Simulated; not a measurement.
**Single-point calculation, with input and output: V₂CuO₆ (part 1 of 2)**

V₂CuO₆ (P-1, 9 atoms in the cell), computed with DFT PBE+U, scalar-relativistic, plane waves, PAW, Ueff = 4 eV on Cu d, spin-polarised.

The structure derives from a Materials Project entry. Figures and captions count atoms from 1; the log counts them from 0 in places.

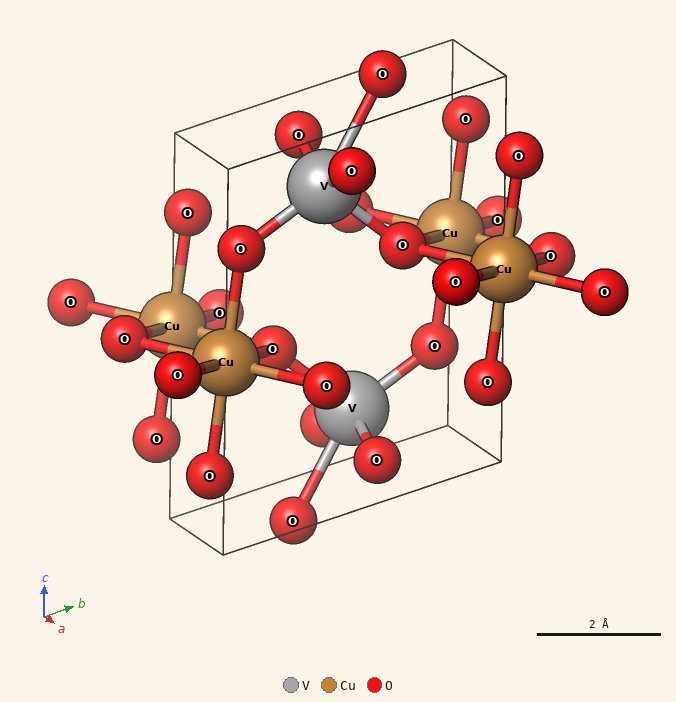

Fig. 1: The structure (ball-and-stick view of the cell of the calculation, seen slightly off an axis; bonded neighbours outside the cell are drawn too).

**The input**
```yaml
crystal:
  lattice:
    - [3.5459578749, 0.0, 0.0]
    - [1.6054994799, 4.5828623718, 0.0]
    - [0.3459698733, 2.3066769483, 6.0335591422]
  atoms:
    - { symbol: V, position: [0.17454465, 0.61801563, 0.15335912] }
    - { symbol: V, position: [0.82545535, 0.38198437, 0.84664088] }
    - { symbol: Cu, position: [0.0, 0.0, 0.5], spin: 1.0 }
    - { symbol: O, position: [0.0225329, 0.9443848, 0.22187274] }
    - { symbol: O, position: [0.9774671, 0.0556152, 0.77812726] }
    - { symbol: O, position: [0.28197128, 0.31100899, 0.3907906] }
    - { symbol: O, position: [0.71802872, 0.68899101, 0.6092094] }
    - { symbol: O, position: [0.31290606, 0.38639778, 0.93145596] }
    - { symbol: O, position: [0.68709394, 0.61360222, 0.06854404] }
basis:
  ecutwfc: 420
  ecutrho_ratio: 4
kpoints:
  mp_grid: { grid: [4, 3, 3] }
hamiltonian:
  xc: pbe
  hubbard: { sites: [{ species: Cu, l: d, u_eff: 4.0 }] }
scf:
  occupations: { method: gaussian, width: 0.05 }
output:
  forces: true
  stress: true
  eigenvalues: true
  populations: true
  hubbard: { sites: [{ species: Cu, l: d }] }
magnetization:
  spin_polarized: true
```

Hardware: 4 threads of AMD EPYC (Zen 5), 64 GiB of memory available, shared host.

Run as:
```bash
dft run input.yaml --threads 4 --pin off --max-ram 10240MiB --backend cpu --events-out ev --progress --plain --runs-dir out
```

**Output**
```
V: projections on atomic orbitals take those of the free atom [Ne] 3s2 3p6 3d3 4s2, of charge +0.00 (hamiltonian.pseudopotentials.projection_atoms); the dataset's partial waves leave at most 5.8e-7 of an orbital's norm unspanned inside its sphere
Cu: projections on atomic orbitals take those of the free atom [Ne] 3s2 3p6 3d10 4s1, of charge +0.00 (hamiltonian.pseudopotentials.projection_atoms); the dataset's partial waves leave at most 2.0e-6 of an orbital's norm unspanned inside its sphere
O: projections on atomic orbitals take those of the free atom [He] 2s2 2p4, of charge +0.00 (hamiltonian.pseudopotentials.projection_atoms); the dataset's partial waves leave at most 1.9e-8 of an orbital's norm unspanned inside its sphere
Engine: dft, x86_64-unknown-linux-gnu
Pseudopotentials: kind: paw
Pseudopotential: V, paw, valence charge 13, recommended cutoff 420 eV (normal), V.paw
Pseudopotential: Cu, paw, valence charge 19, recommended cutoff 420 eV (normal), Cu.paw
Pseudopotential: O, paw, valence charge 6, recommended cutoff 420 eV (normal), O.paw
Functional definition: PBE
  parameter kappa = 0.804
  parameter beta = 0.06672455060314922
  exchange = pbe_x(kappa = kappa, mu = beta*pi^2/3)
  correlation = pbe_c(beta = beta)
Crystal: 9 atoms, lattice volume = 98.049 Å³
Basis set: ecut = 420 eV, 1909 PW (Γ), exchange–correlation on 48×72×90 points (8 copies of the dense FFT grid, shifted against one another)
Bands: 50, of which v1, the nominal top of the filled ones, is band 41 counted from 1 (40 counted from 0)
Symmetry: 2 space group operations
Space group: P-1 (ITA 2), of the structure as read, at distance tolerance 4.6e-5 Å
Magnetic group: BNS 2.4 (UNI 4), of the structure as read, at distance tolerance 4.6e-5 Å
k-points: 19 of 36
Non-local potential: V, projectors of the file, l = 0: 3, l = 1: 2, l = 2: 3, l = 3: 1
Non-local potential: Cu, projectors of the file, l = 0: 3, l = 1: 2, l = 2: 3, l = 3: 1
Non-local potential: O, projectors of the file, l = 0: 2, l = 1: 2, l = 2: 1
PAW form: soft (Blöchl's): semilocal exchange-correlation on the pseudo side does not see the compensation charge
PAW one-centre angular grid: V, 590 points (default); XC on 64 Gauss nodes
PAW one-centre angular grid: Cu, 590 points (default); XC on 64 Gauss nodes
PAW one-centre angular grid: O, 110 points (default); XC on 64 Gauss nodes
Initial density: superposition of atomic densities (chi_scale 0.1, normalization cell, long waves kept (reshape's long-wave potential 0.07 eV rms))
Starting moments: Σ|m| = 1 μB on 1 of 9 sites
Initial wavefunctions: pseudopotential atomic-orbital guess
Functional: x = pbe(κ = 0.804, μ = 0.2195149727645171), c = pbe(β = 0.06672455060314922)
SCF iter   1: F=—  HF=-15856.608498 eV  |F-HF|=—  |Δ(HF+E_count)|=         —  Δρ=6.91e-2 (↑3.83e-2 ↓6.91e-2)  dr2=7.72e0  dr2_m=1.16e0  M=0.535 μB ∫|m|=0.558 μB  β_m=0.30  ethr=3.10e-3  ⟨swp⟩=6.1  Hψ=6446  notcnv=0
preconditioner: auto → Kerker (q_TF=auto, 2.643 Å⁻¹)  [metal: Δε(μ)=0.043 eV  Ē_g=9.147 eV  σ=0.050 eV  W_gap=0.41  n_scr=26 (ndim 8)  ℏωp=28.3 eV  f_vac=0.007  D(μ)=4.98/eV (n_scr^D=52)]
spin=Collinear: Kerker preconditioning applied to the charge; magnetization (m = ρ↑ − ρ↓) channel mixes plain (no charge-response kernel on spin).
SCF iter   2: F=—  HF=-15855.948751 eV  |F-HF|=—  |Δ(HF+E_count)|=   6.60e-1  Δρ=2.89e-2 (↑2.89e-2 ↓2.82e-2)  dr2=2.23e0  dr2_m=1.52e-1  M=0.988 μB ∫|m|=1.012 μB  β_m=0.30  ethr=3.10e-3  ⟨swp⟩=2.0  Hψ=2967  notcnv=0  defer=96
preconditioner: auto → Resta (q_TF=auto, 2.643 Å⁻¹)  ε∞=10.3  [insulator: Δε(μ)=0.096 eV  Ē_g=9.299 eV  σ=0.050 eV  W_gap=0.83  n_scr=26 (ndim 8)  ℏωp=28.3 eV  f_vac=0.007  D(μ)=0.64/eV (n_scr^D=2)  ε∞_Penn≈10.3]
spin=Collinear: Resta preconditioning applied to the charge; magnetization (m = ρ↑ − ρ↓) channel mixes plain (no charge-response kernel on spin).
SCF iter   3: F=—  HF=-15855.933410 eV  |F-HF|=—  |Δ(HF+E_count)|=   1.53e-2  Δρ=2.05e-2 (↑1.90e-2 ↓2.05e-2)  dr2=1.22e0  dr2_m=7.43e-2  M=1.000 μB ∫|m|=1.028 μB  β_m=0.30  ethr=2.75e-3  ⟨swp⟩=2.0  Hψ=2117  notcnv=0  defer=96
SCF iter   4: F=—  HF=-15855.919743 eV  |F-HF|=—  |Δ(HF+E_count)|=   1.37e-2  Δρ=1.03e-2 (↑8.18e-3 ↓1.03e-2)  dr2=1.04e-1  dr2_m=3.76e-2  M=1.000 μB ∫|m|=1.033 μB  β_m=0.30  ethr=1.51e-3  ⟨swp⟩=2.1  Hψ=3255  notcnv=0  defer=96
SCF iter   5: F=—  HF=-15855.984317 eV  |F-HF|=—  |Δ(HF+E_count)|=   6.46e-2  Δρ=7.72e-3 (↑6.82e-3 ↓7.72e-3)  dr2=9.49e-2  dr2_m=1.60e-2  M=1.000 μB ∫|m|=1.040 μB  β_m=1.00  ethr=1.28e-4  ⟨swp⟩=2.0  Hψ=3082  notcnv=0  defer=96
SCF iter   6: F=—  HF=-15856.032475 eV  |F-HF|=—  |Δ(HF+E_count)|=   4.82e-2  Δρ=5.12e-3 (↑3.57e-3 ↓5.12e-3)  dr2=5.46e-2  dr2_m=1.20e-3  M=1.000 μB ∫|m|=1.055 μB  β_m=1.00  ethr=1.17e-4  ⟨swp⟩=2.0  Hψ=2110  notcnv=0  defer=96
SCF iter   7: F=—  HF=-15856.059521 eV  |F-HF|=—  |Δ(HF+E_count)|=   2.70e-2  Δρ=1.99e-3 (↑1.45e-3 ↓1.99e-3)  dr2=5.05e-3  dr2_m=1.75e-4  M=1.000 μB ∫|m|=1.056 μB  β_m=0.30  ethr=6.75e-5  ⟨swp⟩=2.0  Hψ=2998  notcnv=0  defer=96
SCF iter   8: F=—  HF=-15856.076745 eV  |F-HF|=—  |Δ(HF+E_count)|=   1.72e-2  Δρ=1.12e-3 (↑7.41e-4 ↓1.12e-3)  dr2=2.04e-3  dr2_m=3.02e-4  M=1.000 μB ∫|m|=1.057 μB  β_m=1.00  ethr=6.24e-6  ⟨swp⟩=2.0  Hψ=3854  notcnv=0  defer=96
SCF iter   9: F=—  HF=-15856.087419 eV  |F-HF|=—  |Δ(HF+E_count)|=   1.07e-2  Δρ=4.22e-4 (↑4.22e-4 ↓3.08e-4)  dr2=2.46e-4  dr2_m=2.44e-5  M=1.000 μB ∫|m|=1.057 μB  β_m=1.00  ethr=2.51e-6  ⟨swp⟩=2.0  Hψ=3608  notcnv=0  defer=96
SCF iter  10: F=—  HF=-15856.092775 eV  |F-HF|=—  |Δ(HF+E_count)|=   5.36e-3  Δρ=6.96e-4 (↑2.85e-4 ↓6.96e-4)  dr2=2.90e-4  dr2_m=1.67e-4  M=1.000 μB ∫|m|=1.057 μB  β_m=1.00  ethr=3.03e-7  ⟨swp⟩=2.0  Hψ=3387  notcnv=0  defer=96
SCF iter  11: F=—  HF=-15856.096117 eV  |F-HF|=—  |Δ(HF+E_count)|=   3.34e-3  Δρ=4.94e-4 (↑1.75e-4 ↓4.94e-4)  dr2=2.17e-4  dr2_m=6.65e-5  M=1.000 μB ∫|m|=1.056 μB  β_m=1.00  ethr=3.03e-7  ⟨swp⟩=2.0  Hψ=3343  notcnv=0  defer=96
SCF iter  12: F=—  HF=-15856.098406 eV  |F-HF|=—  |Δ(HF+E_count)|=   2.29e-3  Δρ=6.44e-4 (↑7.08e-5 ↓6.44e-4)  dr2=4.32e-4  dr2_m=8.37e-5  M=1.000 μB ∫|m|=1.056 μB  β_m=1.00  ethr=2.67e-7  ⟨swp⟩=2.0  Hψ=2964  notcnv=0  defer=96
SCF iter  13: F=—  HF=-15856.099757 eV  |F-HF|=—  |Δ(HF+E_count)|=   1.35e-3  Δρ=4.16e-4 (↑7.87e-5 ↓4.16e-4)  dr2=2.45e-4  dr2_m=2.98e-5  M=1.000 μB ∫|m|=1.056 μB  β_m=1.00  ethr=2.67e-7  ⟨swp⟩=2.0  Hψ=2649  notcnv=0  defer=96
SCF iter  14: F=—  HF=-15856.100599 eV  |F-HF|=—  |Δ(HF+E_count)|=   8.43e-4  Δρ=3.23e-4 (↑3.00e-4 ↓3.23e-4)  dr2=2.07e-4  dr2_m=3.30e-7  M=1.000 μB ∫|m|=1.056 μB  β_m=0.30  ethr=2.67e-7  ⟨swp⟩=2.0  Hψ=3317  notcnv=0  defer=96
Mixer restart at iter 14: flushing history
spin-set hold released at iteration 14 (site moments contracting): the magnetisation degrees of freedom join the quasi-Newton model from the next iteration; the mixer history was flushed
SCF iter  15: F=—  HF=-15856.101164 eV  |F-HF|=—  |Δ(HF+E_count)|=   5.64e-4  Δρ=2.34e-4 (↑1.60e-4 ↓2.34e-4)  dr2=1.63e-5  dr2_m=3.31e-5  M=1.000 μB ∫|m|=1.056 μB  β_m=0.65  ethr=2.55e-7  ⟨swp⟩=2.0  Hψ=3173  notcnv=0  defer=96
SCF iter  16: F=—  HF=-15856.101867 eV  |F-HF|=—  |Δ(HF+E_count)|=   7.03e-4  Δρ=3.67e-4 (↑2.29e-4 ↓3.67e-4)  dr2=5.09e-5  dr2_m=7.38e-5  M=1.000 μB ∫|m|=1.056 μB  β_m=0.82  ethr=2.01e-8  ⟨swp⟩=2.9  Hψ=3430  notcnv=0  defer=96
SCF iter  17: F=—  HF=-15856.102254 eV  |F-HF|=—  |Δ(HF+E_count)|=   3.87e-4  Δρ=6.27e-4 (↑1.95e-4 ↓6.27e-4)  dr2=4.82e-4  dr2_m=4.58e-5  M=1.000 μB ∫|m|=1.056 μB  β_m=0.81  ethr=2.01e-8  ⟨swp⟩=2.5  Hψ=3483  notcnv=0  defer=96
SCF iter  18: F=—  HF=-15856.102148 eV  |F-HF|=—  |Δ(HF+E_count)|=   1.06e-4  Δρ=4.70e-5 (↑3.96e-5 ↓4.70e-5)  dr2=5.00e-6  dr2_m=2.05e-7  M=1.000 μB ∫|m|=1.055 μB  β_m=0.84  ethr=2.01e-8  ⟨swp⟩=3.0  Hψ=3613  notcnv=0  defer=96
SCF iter  19: F=—  HF=-15856.102150 eV  |F-HF|=—  |Δ(HF+E_count)|=   2.30e-6  Δρ=5.95e-5 (↑4.02e-5 ↓5.95e-5)  dr2=7.44e-6  dr2_m=2.08e-7  M=1.000 μB ∫|m|=1.055 μB  β_m=0.84  ethr=6.18e-9  ⟨swp⟩=2.0  Hψ=2940  notcnv=0  defer=96
SCF iter  20: F=—  HF=-15856.102151 eV  |F-HF|=—  |Δ(HF+E_count)|=   2.62e-7  Δρ=4.20e-5 (↑3.38e-5 ↓4.20e-5)  dr2=4.53e-6  dr2_m=2.00e-7  M=1.000 μB ∫|m|=1.055 μB  β_m=0.79  ethr=6.18e-9  ⟨swp⟩=2.0  Hψ=2790  notcnv=0  defer=96
SCF iter  21: F=—  HF=-15856.102150 eV  |F-HF|=—  |Δ(HF+E_count)|=   1.69e-7  Δρ=2.28e-5 (↑1.30e-5 ↓2.28e-5)  dr2=9.81e-7  dr2_m=5.42e-8  M=1.000 μB ∫|m|=1.055 μB  β_m=0.72  ethr=5.60e-9  ⟨swp⟩=2.0  Hψ=2642  notcnv=0  defer=96
iter 22 did not close the SCF: its close was put off for a magnetic moment that had not settled (scf_convergence_deferred on its scf_iter line)
SCF iter  22: F=-15856.102150 eV  HF=-15856.102150 eV  |F-HF|=7.65e-9  |Δ(HF+E_count)|=   3.22e-8  Δρ=5.43e-6 (↑2.72e-6 ↓5.43e-6)  dr2=3.98e-8  dr2_m=4.56e-9  M=1.000 μB ∫|m|=1.055 μB  β_m=0.86  ethr=1.23e-10  ⟨swp⟩=8.7  Hψ=7465  notcnv=0
SCF iter  23: F=-15856.102151 eV  HF=-15856.102151 eV  |F-HF|=3.48e-9  |Δ(HF+E_count)|=   8.17e-8  Δρ=3.69e-6 (↑1.64e-6 ↓3.69e-6)  dr2=1.51e-8  dr2_m=2.19e-9  M=1.000 μB ∫|m|=1.055 μB  ethr=4.92e-11  ⟨swp⟩=1.8  Hψ=5542  notcnv=0
SCF 1 converged in 23 iterations: F = -15856.102151 eV  dr2 = 1.51e-8
  greatest PAW one-centre occupation: 1.000 electrons in one spin orbital (limit 2), on the Cu atom at site 2 (counted from 0), in its partial waves of l = 0
```

Time and hardware: the PBE+U single point behind this (9 atoms in its input) took 4.6 s of wall time on 4 threads of AMD EPYC 9R45 (Zen 5). The machine was shared with other jobs. The program was a development build.
